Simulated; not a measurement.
# Be seen along its three axes

Be in the hexagonal space group P6₃/mmc, a = 2.260 Å and c = 3.546 Å. The picture shows the structure after relaxing cell and atoms with PBEsol.

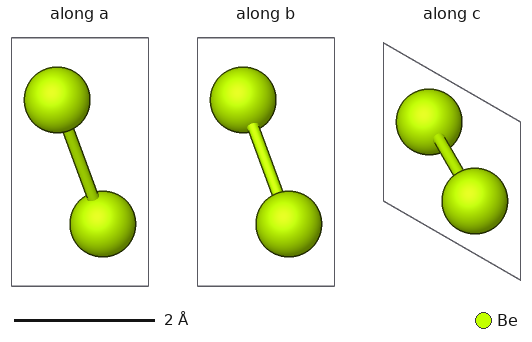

Down c the outline of the cell is a rhombus with angles of 60° and 120°, 2.26 Å on a side. The other two views show the cell's height c = 3.55 Å.

Run time: 18 s on 4 threads of Arm Neoverse V1, shared host (cell relaxation, PBEsol, Be, 2 atoms, k-mesh 20×20×12, cutoff 420 eV).
